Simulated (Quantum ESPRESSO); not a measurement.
# Structure of HfS₃

HfS₃ in the monoclinic space group P2₁/m, with a = 5.038 Å, b = 3.607 Å, c = 8.813 Å and β = 97.5°. This is the relaxed structure, by PBE with D2 dispersion in Quantum ESPRESSO.

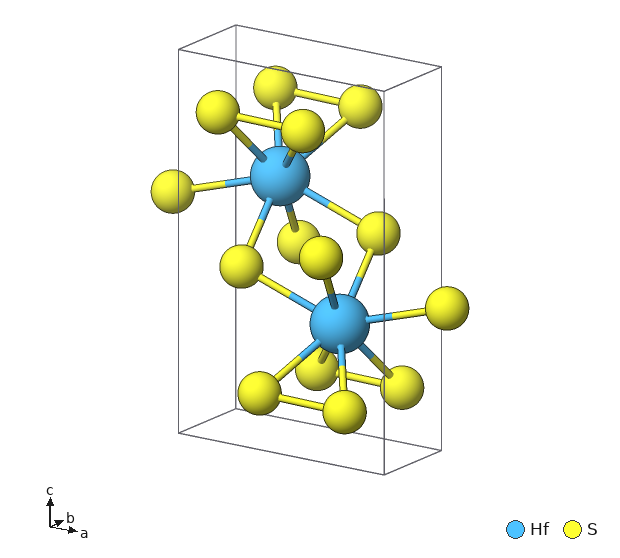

The frame is the conventional cell. Atoms beyond the cell are drawn where they complete the neighbours of those inside.

Each Hf has eight S neighbours, 2.57–2.66 Å away. The bonds drawn link the atoms into layers; none run from one layer to the next.

The conventional cell holds 2 formula units in 158.8 Å³, which makes a density of 5.74 g/cm³.

The run (Quantum ESPRESSO's pw.x, cell relaxation, PBE+D2, HfS3, 8 atoms, k-mesh 4×6×2, cutoff 612.3 eV) took 14 min on 4 MPI ranks of Arm Neoverse V2, shared host.

[This study's Quantum ESPRESSO runs used version 7.5.]
